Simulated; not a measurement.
GaSiPNH$_{7}$: molecular dynamics (part 1 of 2)

System: GaSiPNH$_{7}$.
Method: RKS BLYP/def2-SVP.

The geometry comes from this level: PBE0-D4/def2-TZVP. Figures and captions count atoms from 1; the log counts them from 0 in places.

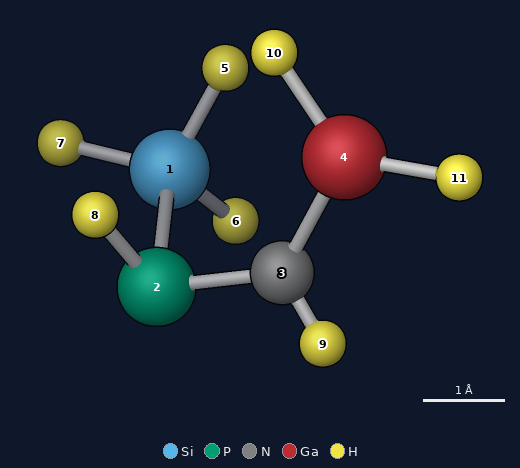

**Figure 1.** The input geometry (ball-and-stick view, seen at a tilt; atoms are numbered from 1 in the order of the input). Sticks mark near contacts. Bond lengths as drawn: Ga–H 1.56 Å, Ga–N 1.84 Å, H–N 1.01 Å, H–P 1.42 Å, H–Si 1.49 Å, N–P 1.72 Å and P–Si 2.26 Å.

### Input
```yaml
crystal:
  periodic: [false, false, false]
  atoms:
    - {symbol: Si, position_ang: [-1.046956, 1.574230, 0.254585]}
    - {symbol: P, position_ang: [1.135209, 0.997777, 0.374336]}
    - {symbol: N, position_ang: [1.003522, -0.699508, 0.604156]}
    - {symbol: Ga, position_ang: [0.395115, -2.019103, -0.521301]}
    - {symbol: H, position_ang: [-1.818773, 0.589946, -0.557591]}
    - {symbol: H, position_ang: [-1.607429, 1.573945, 1.632447]}
    - {symbol: H, position_ang: [-1.201036, 2.933885, -0.333113]}
    - {symbol: H, position_ang: [1.329005, 1.054621, -1.034496]}
    - {symbol: H, position_ang: [1.431109, -0.985397, 1.472688]}
    - {symbol: H, position_ang: [-0.133072, -1.539891, -1.906546]}
    - {symbol: H, position_ang: [0.513317, -3.480515, 0.014835]}
basis:
  gaussian: {orbitals: def2-SVP}
hamiltonian: {xc: {name: BLYP}}
md: {timestep: 0.5 fs, n_steps: 20, ensemble: nvt_nose_hoover, temperature: 700, initial_velocities: maxwell_boltzmann, seed: 492}
```

Command:
```bash
dft run in.yaml --threads 4 --pin off --events-out ev --progress --plain --max-ram 10444MiB
```

### Output
```
Functional definition: BLYP
  name "BLYP"
  cite "Becke, Phys. Rev. A 38, 3098 (1988) doi:10.1103/PhysRevA.38.3098"
  cite "Lee, Yang & Parr, Phys. Rev. B 37, 785 (1988) doi:10.1103/PhysRevB.37.785"
  parameter beta = 0.0042
  parameter a = 0.04918
  parameter b = 0.132
  parameter c = 0.2533
  parameter d = 0.349
  exchange = b88_x(beta = beta)
  correlation = lyp_c(a = a, b = b, c = c, d = d)
1336 factors; their error is unknown
mean field evaluation 1: about -71125.3933 eV, gradient 7.3e1 eV
mean field evaluation 2: about -71063.1931 eV, gradient 1.5e2 eV
mean field evaluation 4: about -71135.4182 eV, gradient 1.4e1 eV
mean field evaluation 8: about -71135.7982 eV, gradient 2.9e-1 eV
mean field evaluation 16: about -71135.7296 eV, gradient 2.9e-4 eV
mean field -71135.72964178 eV, -2614.1898468060 hartree, gradient 5.9e-5 eV, S^2 0.000000; 0 other end points of the search recorded, 0 dependent functions left out
the calculation of the forces begins
reference -71135.73004291 eV, -2614.1898615475 hartree; 37, 37 occupied and 80, 80 virtual orbitals, 1336 factors
md step     0: t =     0.00 fs  T =   700.0 K  F+E_penalty+E_count = -71135.72964178 eV  E_kin = 0.814338 eV  conserved = -71134.91530378 eV  (28 SCF iters)
these checks for a lower state are left out or cut short: starts, cluster_reference, orbital_swaps, neighbouring_geometries, increment
1336 factors; their error is unknown
mean field -71135.71302201 eV, -2614.1892360408 hartree, gradient 1.2e-5 eV, S^2 0.000000; 0 other end points of the search recorded, 0 dependent functions left out
[... from here on the field's lines of each further geometry are left out, up to the last ...]
md step     1: t =     0.50 fs  T =   685.6 K  F+E_penalty+E_count = -71135.71302201 eV  E_kin = 0.797612 eV  conserved = -71134.91540976 eV  (30 SCF iters)
md step     2: t =     1.00 fs  T =   640.3 K  F+E_penalty+E_count = -71135.65988990 eV  E_kin = 0.744844 eV  conserved = -71134.91504738 eV  (30 SCF iters)
md step     3: t =     1.50 fs  T =   569.9 K  F+E_penalty+E_count = -71135.57712688 eV  E_kin = 0.662953 eV  conserved = -71134.91417933 eV  (30 SCF iters)
md step     4: t =     2.00 fs  T =   486.8 K  F+E_penalty+E_count = -71135.47922844 eV  E_kin = 0.566294 eV  conserved = -71134.91294888 eV  (31 SCF iters)
md step     5: t =     2.50 fs  T =   407.6 K  F+E_penalty+E_count = -71135.38587835 eV  E_kin = 0.474197 eV  conserved = -71134.91171124 eV  (31 SCF iters)
md step     6: t =     3.00 fs  T =   348.7 K  F+E_penalty+E_count = -71135.31647047 eV  E_kin = 0.405613 eV  conserved = -71134.91091026 eV  (30 SCF iters)
md step     7: t =     3.50 fs  T =   320.4 K  F+E_penalty+E_count = -71135.28347485 eV  E_kin = 0.372725 eV  conserved = -71134.91083242 eV  (31 SCF iters)
md step     8: t =     4.00 fs  T =   324.0 K  F+E_penalty+E_count = -71135.28821615 eV  E_kin = 0.376914 eV  conserved = -71134.91142313 eV  (30 SCF iters)
md step     9: t =     4.50 fs  T =   352.0 K  F+E_penalty+E_count = -71135.32161421 eV  E_kin = 0.409445 eV  conserved = -71134.91234118 eV  (31 SCF iters)
md step    10: t =     5.00 fs  T =   392.1 K  F+E_penalty+E_count = -71135.36912681 eV  E_kin = 0.456166 eV  conserved = -71134.91319930 eV  (31 SCF iters)
md step    11: t =     5.50 fs  T =   432.5 K  F+E_penalty+E_count = -71135.41657279 eV  E_kin = 0.503134 eV  conserved = -71134.91376248 eV  (31 SCF iters)
md step    12: t =     6.00 fs  T =   464.4 K  F+E_penalty+E_count = -71135.45387082 eV  E_kin = 0.540300 eV  conserved = -71134.91399602 eV  (31 SCF iters)
md step    13: t =     6.50 fs  T =   483.5 K  F+E_penalty+E_count = -71135.47587219 eV  E_kin = 0.562424 eV  conserved = -71134.91399097 eV  (30 SCF iters)
md step    14: t =     7.00 fs  T =   488.3 K  F+E_penalty+E_count = -71135.48126420 eV  E_kin = 0.568075 eV  conserved = -71134.91386108 eV  (31 SCF iters)
md step    15: t =     7.50 fs  T =   479.7 K  F+E_penalty+E_count = -71135.47097750 eV  E_kin = 0.558099 eV  conserved = -71134.91368728 eV  (31 SCF iters)
md step    16: t =     8.00 fs  T =   459.4 K  F+E_penalty+E_count = -71135.44700524 eV  E_kin = 0.534452 eV  conserved = -71134.91350357 eV  (31 SCF iters)
md step    17: t =     8.50 fs  T =   429.5 K  F+E_penalty+E_count = -71135.41186864 eV  E_kin = 0.499652 eV  conserved = -71134.91331014 eV  (31 SCF iters)
md step    18: t =     9.00 fs  T =   392.5 K  F+E_penalty+E_count = -71135.36852954 eV  E_kin = 0.456668 eV  conserved = -71134.91309710 eV  (29 SCF iters)
md step    19: t =     9.50 fs  T =   351.5 K  F+E_penalty+E_count = -71135.32044349 eV  E_kin = 0.408957 eV  conserved = -71134.91286013 eV  (31 SCF iters)
the calculation of the forces begins
reference -71135.27196312 eV, -2614.1730274257 hartree; 37, 37 occupied and 80, 80 virtual orbitals, 1336 factors
1336 factors; their error is unknown
mean field evaluation 192: about -71135.2716 eV, gradient 2.0e-2 eV
mean field -71135.27156409 eV, -2614.1730127615 hartree, gradient 1.5e-5 eV, S^2 0.000000; 1 other end points of the search recorded, 0 dependent functions left out
the calculation of the forces begins
reference -71135.27196312 eV, -2614.1730274257 hartree; 37, 37 occupied and 80, 80 virtual orbitals, 1336 factors
md step    20: t =    10.00 fs  T =   309.9 K  F+E_penalty+E_count = -71135.27156409 eV  E_kin = 0.360471 eV  conserved = -71134.91259854 eV  (30 SCF iters)
```

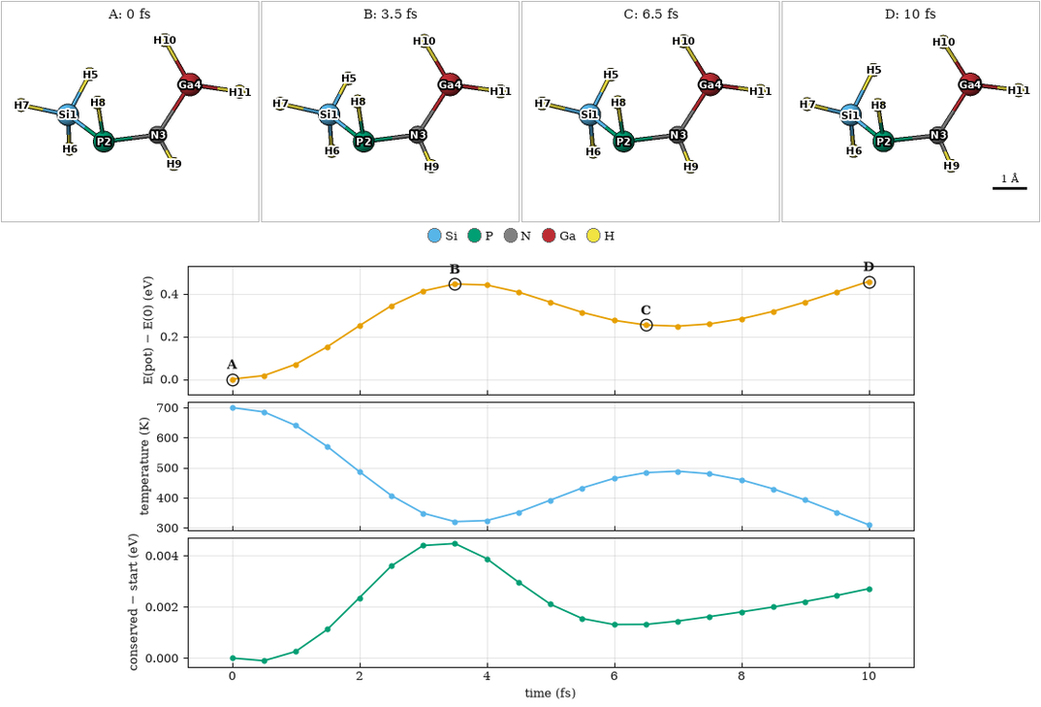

**Figure 2.** Frames of the molecular dynamics (ball-and-stick, seen at a tilt) above the curves, on which the letters mark them. The trajectory kept here has 21 frames over 10 fs. The temperature starts at 700 K, ranges from 310 to 700 K and averages 426 K over the second half. The potential energy ends 0.458 eV above its first value. The conserved quantity stays within 0.0046 eV. After an unweighted best fit of the last frame on the first, the root-mean-square displacement is 0.18 Å, and H5 has moved furthest (0.33 Å).

```
Total energy: -71135.27196312 eV, -2614.1730274257 hartree
Atom 0 at    -1.027607     1.519873     0.262768 Å, force    -1.244005    -1.409986    -1.404293 eV/Å
Atom 1 at     1.139122     1.027498     0.359314 Å, force     0.382556    -0.011287     0.558624 eV/Å
Atom 2 at     0.970562    -0.695143     0.636077 Å, force     0.182685     0.280060    -0.367304 eV/Å
Atom 3 at     0.387257    -2.010569    -0.523367 Å, force    -0.018193    -0.168769    -0.353312 eV/Å
Atom 4 at    -2.055761     0.437842    -0.563776 Å, force     1.340927     1.331503     0.948334 eV/Å
Atom 5 at    -1.480380     1.503826     1.667949 Å, force    -0.274543     0.259223     0.322117 eV/Å
Atom 6 at    -0.957688     2.816666    -0.436092 Å, force    -0.546165     0.642381    -0.044386 eV/Å
Atom 7 at     1.462694     1.101014    -1.015304 Å, force    -0.027935    -0.012171    -0.631441 eV/Å
Atom 8 at     1.465643    -0.871284     1.493907 Å, force     0.239511    -0.707405     0.787738 eV/Å
Atom 9 at     0.131840    -1.417054    -1.985040 Å, force    -0.048315    -0.236314     0.272569 eV/Å
Atom 10 at     0.288986    -3.474144     0.059527 Å, force     0.013478     0.032764    -0.088645 eV/Å
Dipole moment:     0.081826    -0.083281     0.074346 e Å
```

### Trajectory as extended XYZ (Å, eV, eV/Å), 19 of the 21 frames kept, from step=0 to step=20
```
11
Properties=species:S:1:pos:R:3:forces:R:3 step=0 time_fs=0.0 energy=-71135.72964 temperature=700.0
Si   -1.0470    1.5742    0.2546   -0.2633   0.0854  -0.0233
P     1.1352    0.9978    0.3743    0.5712   1.0169   0.2846
N     1.0035   -0.6995    0.6042   -0.1817  -0.4858  -0.1964
Ga    0.3951   -2.0191   -0.5213   -0.1274  -0.3966  -0.2128
H    -1.8188    0.5899   -0.5576   -0.1474  -0.1417  -0.1228
H    -1.6074    1.5739    1.6324   -0.1064   0.0096   0.2329
H    -1.2010    2.9339   -0.3331   -0.0380   0.2508  -0.0914
H     1.3290    1.0546   -1.0345    0.0540   0.0412  -0.4018
H     1.4311   -0.9854    1.4727    0.2680  -0.2417   0.6396
H    -0.1331   -1.5399   -1.9065   -0.0548   0.0594  -0.1816
H     0.5133   -3.4805    0.0148    0.0258  -0.1976   0.0730
11
Properties=species:S:1:pos:R:3:forces:R:3 step=1 time_fs=0.5 energy=-71135.71302 temperature=685.6
Si   -1.0464    1.5697    0.2542    0.0068   0.8049   0.3640
P     1.1349    0.9986    0.3742    0.6163   1.0237   0.0075
N     1.0013   -0.6988    0.6048   -0.1608  -0.4404  -0.1794
Ga    0.3947   -2.0184   -0.5214   -0.0984  -0.4977  -0.1438
H    -1.8068    0.6113   -0.5329   -0.4978  -0.5927  -0.5048
H    -1.6041    1.5661    1.6452   -0.0363   0.0473   0.0530
H    -1.1843    2.9443   -0.3500   -0.0406  -0.0276   0.0622
H     1.3404    1.0563   -1.0467    0.0007   0.0397  -0.1449
H     1.4364   -0.9689    1.4741    0.2621  -0.3168   0.6499
H    -0.1182   -1.5333   -1.9089   -0.0687   0.0609  -0.1963
H     0.5020   -3.4864    0.0202    0.0168  -0.1013   0.0324
11
Properties=species:S:1:pos:R:3:forces:R:3 step=2 time_fs=1.0 energy=-71135.65989 temperature=640.3
Si   -1.0458    1.5652    0.2539    0.3300   1.5434   0.7850
P     1.1346    0.9996    0.3740    0.6608   1.0256  -0.2580
N     0.9990   -0.6983    0.6054   -0.0972  -0.4145  -0.0801
Ga    0.3944   -2.0177   -0.5215   -0.0747  -0.5984  -0.0842
H    -1.7959    0.6313   -0.5094   -0.8888  -1.0836  -0.9169
H    -1.6008    1.5583    1.6580    0.0299   0.0833  -0.1201
H    -1.1676    2.9547   -0.3668   -0.0511  -0.2830   0.2066
H     1.3519    1.0582   -1.0593   -0.0537   0.0377   0.1008
H     1.4423   -0.9532    1.4770    0.2148  -0.3660   0.5782
H    -0.1036   -1.5265   -1.9117   -0.0790   0.0591  -0.2025
H     0.4908   -3.4926    0.0257    0.0091  -0.0038  -0.0089
11
Properties=species:S:1:pos:R:3:forces:R:3 step=3 time_fs=1.5 energy=-71135.57713 temperature=569.9
Si   -1.0452    1.5609    0.2536    0.6787   2.2547   1.2049
P     1.1343    1.0006    0.3738    0.7025   1.0214  -0.5013
N     0.9967   -0.6977    0.6059    0.0053  -0.4018   0.0908
Ga    0.3940   -2.0171   -0.5216   -0.0567  -0.6945  -0.0359
H    -1.7872    0.6486   -0.4881   -1.2906  -1.5753  -1.3262
H    -1.5975    1.5508    1.6706    0.0896   0.1170  -0.2801
H    -1.1510    2.9644   -0.3831   -0.0687  -0.5077   0.3374
H     1.3632    1.0601   -1.0716   -0.1070   0.0357   0.3251
H     1.4487   -0.9384    1.4814    0.1298  -0.3948   0.4347
H    -0.0891   -1.5197   -1.9150   -0.0856   0.0537  -0.1998
H     0.4796   -3.4987    0.0311    0.0027   0.0915  -0.0497
11
Properties=species:S:1:pos:R:3:forces:R:3 step=4 time_fs=2.0 energy=-71135.47923 temperature=486.8
Si   -1.0446    1.5568    0.2534    1.0080   2.8793   1.5759
P     1.1341    1.0017    0.3736    0.7398   1.0101  -0.7154
N     0.9944   -0.6973    0.6065    0.1374  -0.3947   0.3115
Ga    0.3936   -2.0165   -0.5217   -0.0443  -0.7824   0.0000
H    -1.7816    0.6622   -0.4700   -1.6576  -2.0116  -1.6865
H    -1.5940    1.5435    1.6825    0.1408   0.1481  -0.4226
H    -1.1346    2.9728   -0.3986   -0.0927  -0.6977   0.4522
H     1.3742    1.0620   -1.0831   -0.1574   0.0336   0.5214
H     1.4555   -0.9245    1.4868    0.0167  -0.4110   0.2407
H    -0.0748   -1.5126   -1.9187   -0.0887   0.0447  -0.1882
H     0.4684   -3.5047    0.0364   -0.0020   0.1816  -0.0888
```

The run behind this (11 atoms in its input) took 31 s (wall time) on 4 threads of Arm Neoverse V1. The host was shared with other jobs. The program was a development build.
